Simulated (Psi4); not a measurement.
**HF/3-21G run of SF2 (sulfur difluoride)**

What is the vertical ionisation energy of SF2 (sulfur difluoride) at HF/3-21G? The job is set up through a Python script.

Program for the calculation: Psi4 1.11.

**The experiment to reproduce.**

NIST CCCBDB quotes, for the gas: dipole moment 1.05 D.

How close the calculation comes is told below.

## (1) Starting point

SF2: 3 atoms, total charge 0, spin state singlet. As SMILES, `FSF`. The coordinates come from a PBE0-D4/def2-TZVP relaxation.

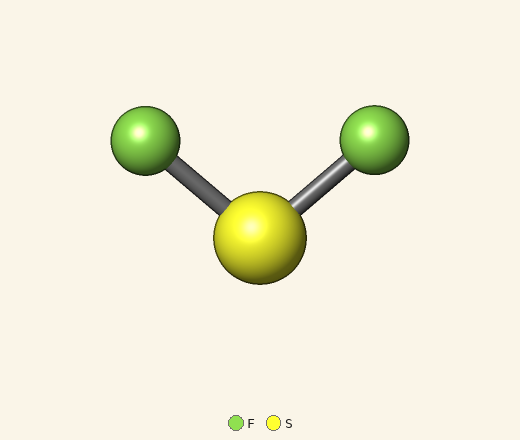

The structure, seen from a chosen angle (fluorine green, sulfur yellow).

## (2) The energy at HF/3-21G

File job.py:

```python
import psi4

psi4.set_memory(1600000000)
psi4.set_num_threads(1)
psi4.core.set_output_file('f2s.out', False)

geom = psi4.geometry("""
0 1
F
S 1 1.590365
F 2 1.59036 1 98.62365
units angstrom
symmetry c1
no_reorient
no_com
""")

psi4.set_options(dict(basis='3-21G', reference='rhf', puream=True, e_convergence=1e-09, d_convergence=1e-08, scf_type='pk'))

e_tot, wfn = psi4.energy('hf', molecule=geom, return_wfn=True)
print(f'hf energy: {e_tot:.10f} Eh')
```

Started as:

```console
python job.py
```

f2s.out, cut to the lines that bear on the results:

```text
[...]
  Running in c1 symmetry.
[...]
  Nuclear repulsion =  113.601138216877061
[...]
  Multiplicity = 1
[...]
  Nalpha       = 17
  Nbeta        = 17
[...]
    Number of basis functions: 31
[...]
   @RHF iter   1:  -593.23301704188543   -4.16313e-01   9.43410e-03 DIIS/ADIIS
[...]
   @RHF iter  10:  -593.27825416953442   -4.20641e-12   7.44117e-09 DIIS
[...]
    Orbital Energies [Eh]
    ---------------------
    Doubly Occupied:
       1A    -91.466607     2A    -26.193090     3A    -26.192462
       4A     -9.057099     5A     -6.731180     6A     -6.729216
       7A     -6.725473     8A     -1.655816     9A     -1.605973
      10A     -0.973618    11A     -0.726208    12A     -0.724412
      13A     -0.716564    14A     -0.673910    15A     -0.637286
      16A     -0.573289    17A     -0.400803
[...]
  @RHF Final Energy:  -593.27825416953442
   => Energetics <=
    Nuclear Repulsion Energy =            113.6011382168770609
    One-Electron Energy =               -1050.1927691253349622
    Two-Electron Energy =                 343.3133767389234663
    Total Energy =                       -593.2782541695344207
[...]
 Multipole Moments:
 ------------------------------------------------------------------------------------
     Multipole            Electronic (a.u.)      Nuclear  (a.u.)        Total (a.u.)
 ------------------------------------------------------------------------------------
 L = 1.  Multiply by 2.5417464519 to convert [e a0] to [Debye]
 Dipole X            :          0.1148661           -0.6890614           -0.5741953
 Dipole Y            :          0.0987543           -0.5924411           -0.4936869
 Dipole Z            :         -0.0000000            0.0000000           -0.0000000
 Magnitude           :                                                    0.7572496
[...]
```

Standard output:

```text
hf energy: -593.2782541695 Eh
```

Wall time 1.4 s (1 thread of Intel Xeon Platinum 8488C (Sapphire Rapids), shared host); peak memory 0.18 GiB.

## (3) The doublet cation, same level

File f2s.xyz:

```xyz
3
F2S
F      0.440140     1.116450     0.365400
S     -0.601990     0.126530    -0.315250
F      0.161840    -1.242970    -0.050150
```

File job.py:

```python
import psi4

psi4.set_memory(1600000000)
psi4.set_num_threads(1)
psi4.set_output_file('run.log', False)

with open('f2s.xyz') as f:
    atoms = ''.join(f.readlines()[2:])
mol = psi4.geometry('1 2\n' + atoms + 'symmetry c1')

options = {'basis': '3-21G', 'reference': 'uhf', 'puream': True, 'e_convergence': 1e-09, 'd_convergence': 1e-08, 'scf_type': 'pk', 'maxiter': 100}
psi4.set_options(options)

E = psi4.energy("hf")
print('E =', round(E, 9))
for k, v in sorted(psi4.core.scalar_variables().items()):
    print(f'{k:45s} {v:18.10f}')
```

Started as:

```console
python job.py
```

run.log, cut to the lines that bear on the results:

```text
[...]
  Running in c1 symmetry.
[...]
  Nuclear repulsion =  113.601141047721853
[...]
  Multiplicity = 2
[...]
  Nalpha       = 17
  Nbeta        = 16
[...]
    Number of basis functions: 31
[...]
   @UHF iter   1:  -592.80155866031862    1.51454e-02   1.23388e-02 DIIS/ADIIS
[...]
   @UHF iter  15:  -592.90732812302531   -1.13687e-12   7.30795e-09 DIIS
[...]
   @S^2 Observed:                7.574715302E-01
[...]
    Orbital Energies [Eh]
    ---------------------
    Alpha Occupied:
       1A    -91.902461     2A    -26.547422     3A    -26.546791
       4A     -9.484997     5A     -7.171513     6A     -7.153890
       7A     -7.151177     8A     -2.000058     9A     -1.940716
      10A     -1.357972    11A     -1.078382    12A     -1.047372
      13A     -1.047196    14A     -1.009300    15A     -0.955856
      16A     -0.907898    17A     -0.815198
    Alpha Virtual:
      18A     -0.212427    19A     -0.165334    20A      0.223117
      21A      0.295509    22A      0.345839    23A      0.348597
      24A      1.832718    25A      1.844566    26A      1.920255
[...]
  @UHF Final Energy:  -592.90732812302531
   => Energetics <=
    Nuclear Repulsion Energy =            113.6011410477218533
    One-Electron Energy =               -1037.9518369178742887
    Two-Electron Energy =                 331.4433677471271835
    Total Energy =                       -592.9073281230253087
  UHF NO Occupations:
  HONO-2 :   15  A 1.9987807
  HONO-1 :   16  A 1.9981563
[...]
 Multipole Moments:
 ------------------------------------------------------------------------------------
     Multipole            Electronic (a.u.)      Nuclear  (a.u.)        Total (a.u.)
 ------------------------------------------------------------------------------------
 L = 1.  Multiply by 2.5417464519 to convert [e a0] to [Debye]
 Dipole X            :         -0.4598563           -0.8932284           -1.3530847
 Dipole Y            :          0.0860448            0.1671378            0.2531826
 Dipole Z            :          0.0000000            0.0000000            0.0000000
 Magnitude           :                                                    1.3765681
[...]
```

The script printed:

```text
E = -592.907328123
CURRENT ENERGY                                   -592.9073281230
CURRENT REFERENCE ENERGY                         -592.9073281230
DD SOLVATION ENERGY                                 0.0000000000
HF KINETIC ENERGY                                 591.7752278891
HF POTENTIAL ENERGY                             -1184.6825560122
HF TOTAL ENERGY                                  -592.9073281230
HF VIRIAL RATIO                                     2.0019130578
NUCLEAR REPULSION ENERGY                          113.6011410477
ONE-ELECTRON ENERGY                             -1037.9518369179
PCM POLARIZATION ENERGY                             0.0000000000
PE ENERGY                                           0.0000000000
SCF ITERATION ENERGY                             -592.9073281230
SCF ITERATIONS                                     15.0000000000
SCF TOTAL ENERGY                                 -592.9073281230
TWO-ELECTRON ENERGY                               331.4433677471
```

It took 1.4 s on 1 thread of Intel Xeon Platinum 8488C (Sapphire Rapids), shared host; peak memory 0.18 GiB.

## (4) Outcome

Level: HF/3-21G.

| quantity | value |
| --- | --- |
| singlet SF2: total energy | -593.27825 Eh |
| singlet SF2: dipole moment | 1.92 D |
| singlet SF2: HOMO energy | -10.91 eV |
| singlet SF2: LUMO energy | 3.37 eV |
| singlet SF2: HOMO–LUMO gap | 14.28 eV |
| doublet cation: total energy | -592.90733 Eh |
| doublet cation: HOMO energy (highest over α and β) | -22.18 eV |
| doublet cation: LUMO energy (lowest over α and β) | -9.29 eV |
| doublet cation: ⟨S²⟩ | 0.757 |
| vertical ionisation energy (to the doublet cation) | 10.093 eV |

In words: Removing an electron at fixed nuclei costs 10.09 eV (233 kcal/mol). The negative HOMO energy of the first species, 10.91 eV, lies 0.81 eV above that difference. At HF/3-21G: The measured dipole moment is 1.05 D (NIST CCCBDB); the computed value is 0.87 D (83 %) too high.
